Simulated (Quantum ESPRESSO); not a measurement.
# Magnetic state of Cs2MnCl4 from several starts, part 3 of 3

Does Cs2MnCl4 prefer parallel or opposed moments, or none?

Quantum ESPRESSO 7.5; PBE with U = 4 eV on Mn d (ortho-atomic projectors); plane waves with GBRV 1.5 PBE potentials, no spin-orbit coupling.

So far, integrated |m| (μB): step 2 (run 1, typed as ferro +) 5.02.

### Step 4. Start 3: antiferro q=(0,1/2,0) +− (continued)

Spin moment in the atom's sphere by atom:

| atom | spin moment in the atom's sphere (μB) |
| --- | --- |
| Cs1 | 0.00 |
| Cs2 | 0.00 |
| Cs3 | 0.00 |
| Cs4 | 0.00 |
| Mn5 | 4.48 |
| Mn6 | -4.48 |
| Cl7 | 0.02 |
| Cl8 | -0.02 |
| Cl9 | -0.02 |
| Cl10 | 0.02 |
| Cl11 | 0.03 |
| Cl12 | -0.03 |
| Cl13 | 0.00 |
| Cl14 | 0.00 |

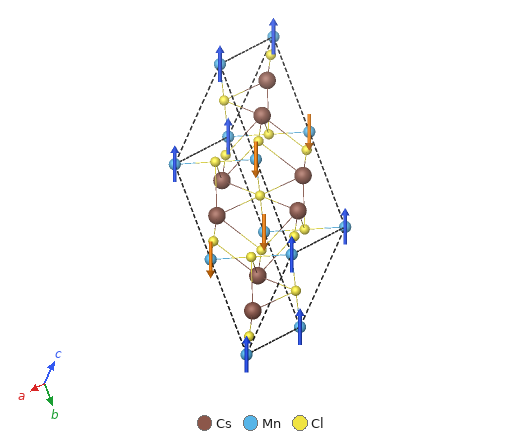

Spin moment in the atom's sphere as arrows, the longest 4.48 μB. Up and down stand for the sign. Arrows give size and sign along the axis of quantisation, drawn up and down the page. The two directions have two colours. Some periodic images of atoms are drawn too.

This step gave:

* smearing term TS: 5.14e-13 eV
* net moment: 0 μB
* integrated |m|: 9.909 μB
* final state: antiferromagnetic

### Step 5. Run 4 (no spin polarisation)

Input file pw.in:

```
&CONTROL
  calculation = 'scf'
  prefix = 'pwscf'
  outdir = './tmp'
  pseudo_dir = './pseudo'
  disk_io = 'nowf'
/
&SYSTEM
  ibrav = 0
  celldm(1) = 8
  nat = 7
  ntyp = 3
  ecutwfc = 40
  ecutrho = 280
  nbnd = 42
  occupations = 'smearing'
  smearing = 'fd'
  degauss = 0.00367493
/
&ELECTRONS
  conv_thr = 1.4d-08
  electron_maxstep = 150
  mixing_beta = 0.3
/
ATOMIC_SPECIES
Cs    132.9055 cs_pbe_v1.uspp.F.UPF
Mn     54.9380 mn_pbe_v1.5.uspp.F.UPF
Cl     35.4500 cl_pbe_v1.4.uspp.F.UPF
CELL_PARAMETERS alat
  -0.6070962954485    0.6070962954485    2.0067152021493
   0.6070962954485   -0.6070962954485    2.0067152021493
   0.6070962954485    0.6070962954485   -2.0067152021493
ATOMIC_POSITIONS crystal
Cs      0.3568023700    0.3568023700    0.0000000000
Cs      0.6431976300    0.6431976300    0.0000000000
Mn      0.0000000000    0.0000000000    0.0000000000
Cl      0.1485158100    0.1485158100    0.0000000000
Cl      0.8514841900    0.8514841900    0.0000000000
Cl      0.5000000000    0.0000000000    0.5000000000
Cl      0.0000000000    0.5000000000    0.5000000000
K_POINTS automatic
6 6 6 0 0 0
HUBBARD {ortho-atomic}
U Mn-3d 4.0000
```

On the command line:

```bash
$ OMP_NUM_THREADS=1 mpirun -n 4 pw.x -nk 4 -in pw.in > pw.out
```

The program printed:

```text
     [... lines left out ...]
Program PWSCF v.7.5 starts
     [... lines left out ...]
     number of atoms/cell      =            7
     [... lines left out ...]
     number of electrons       =        61.00
     number of Kohn-Sham states=           42
     kinetic-energy cutoff     =      40.0000  Ry
     charge density cutoff     =     280.0000  Ry
     scf convergence threshold =      1.4E-08
     [... lines left out ...]
     16 Sym. Ops., with inversion, found
     [... lines left out ...]
     number of k points=    30  Fermi-Dirac smearing, width (Ry)=  0.0037
     [... lines left out ...]
     iteration # 11     ecut=    40.00 Ry     beta= 0.30
     [... lines left out ...]
     Tr[ns(  3)] =   5.59726
     [... lines left out ...]
     the Fermi energy is     3.4561 ev
!    total energy              =    -470.93924088 Ry
     estimated scf accuracy    <          3.4E-09 Ry
     smearing contrib. (-TS)   =      -0.00553244 Ry
     [... lines left out ...]
     convergence has been achieved in  11 iterations
```

It took 76 s on 4 MPI ranks of Intel Xeon 6975P-C (Granite Rapids), shared host; peak memory 1.1 GiB.

Read from the output:

```
smearing term TS : 0.07527 eV
final state      : non-magnetic (no spin polarisation)
```

### Step 6. What a mistake does

As a test, an input with a fault in it is run.

Changes to pw.in since step 5:

```diff
@@ -9,3 +9,2 @@
   ibrav = 0
-  celldm(1) = 8
   nat = 7
@@ -14,3 +13,3 @@
   ecutrho = 280
-  nbnd = 42
+  nbnd = 44
   occupations = 'smearing'
@@ -18,2 +17,7 @@
   degauss = 0.00367493
+  nspin = 2
+  lspinorb = .true.
+  starting_magnetization(1) = 0
+  starting_magnetization(2) = 0.3
+  starting_magnetization(3) = 0
 /
@@ -21,3 +25,3 @@
   conv_thr = 1.4d-08
-  electron_maxstep = 150
+  electron_maxstep = 75
   mixing_beta = 0.3
@@ -28,6 +32,6 @@
 Cl     35.4500 cl_pbe_v1.4.uspp.F.UPF
-CELL_PARAMETERS alat
-  -0.6070962954485    0.6070962954485    2.0067152021493
-   0.6070962954485   -0.6070962954485    2.0067152021493
-   0.6070962954485    0.6070962954485   -2.0067152021493
+CELL_PARAMETERS angstrom
+  -2.5700921950    2.5700921950    8.4952636300
+   2.5700921950   -2.5700921950    8.4952636300
+   2.5700921950    2.5700921950   -8.4952636300
 ATOMIC_POSITIONS crystal
```

The program printed:

```text
     [... lines left out ...]
Program PWSCF v.7.5 starts
     Error in routine setup (1):
     spin orbit requires a non collinear calculation
 %%%%%%%%%%%%%%%%%%%%%%%%%%%%%%%%%%%%%%%%%%%%%%%%%%%%%%%%%%%%%%%%%%%%%%%%%%%%%%
     stopping ...
```

Wall time 0.8 s (4 MPI ranks); peak memory 0.05 GiB.

The input was rejected at the start.

The program's message: “setup (1): spin orbit requires a non collinear calculation”

The fault put into the input: spin-orbit coupling without noncolin.

### Step 7. Ranking

An order is kept where moments of 0.15 μB or more survive with the typed signs; meshes match where a doubled cell samples the same k points as the first cell.

Orders:

| start | final state | typed order kept | energy over the lowest (meV a seeded atom) | largest site moment (μB) | net moment (μB a cell of the first run) | mesh matched | CPU time (s) |
| --- | --- | --- | --- | --- | --- | --- | --- |
| ferro + | ferromagnetic | yes | 19.43 | 4.495 | 5 | yes | 553.3 |
| antiferro q=(0,0,1/2) +- | antiferromagnetic | yes | 0 | 4.469 | 0 | yes | 1881 |
| antiferro q=(0,1/2,0) +- | antiferromagnetic | yes | 8.856 | 4.482 | 0 | yes | 2501 |
| no spin polarisation | non-magnetic | - | 5085 | 0 | 0 | yes | 300.9 |

### Step 8. Occupations of the corrected shells in the lowest state

Occupations of the Hubbard shells:

| block | type | shell | spin | electrons | occupation numbers |
| --- | --- | --- | --- | --- | --- |
| 5 | Mn1 | 3d | up | 4.98 | 0.993 0.993 0.998 0.998 0.998 |
| 5 | Mn1 | 3d | down | 0.2424 | 0.020 0.023 0.023 0.082 0.095 |
| 6 | Mn2 | 3d | up | 0.2424 | 0.020 0.023 0.023 0.082 0.095 |
| 6 | Mn2 | 3d | down | 4.98 | 0.993 0.993 0.998 0.998 0.998 |

### Step 9. Summary of results

```yaml
lowest_state_found: antiferromagnetic (from antiferro q=(0,0,1/2) +-)
largest_site_moment: 4.47 μB
next_state_with_moments: antiferromagnetic, 8.86 meV a seeded atom higher
state_without_moments_under_the_same_u: 5085 meV a seeded atom higher
```

Under a U the spinless run pays the Hubbard penalty of a partly filled shell, so its energy overstates what forming the moments gains. Only these 4 starts were compared; other wavevectors, canted and longer-period orders were not. In another run degenerate orbitals of a corrected shell are partly filled, so under the U its energy may be too high.

[Logs and program files are shortened in this print: banners, set-up blocks, solver, clock and traceback lines can be left out without a mark of their own.]

[Logs are printed without paths, hosts, clocks, repeated set-up lines and the standing remarks that a program may print on its own settings, such as how far it seeks lower states.]

[Hosts, paths, dates, database ids (printed as entryN), source tags and the programs' standing remarks are cut or masked in the printed files.]

[Where a cell is said to come from a database of computed structures, the database is the Materials Project.]
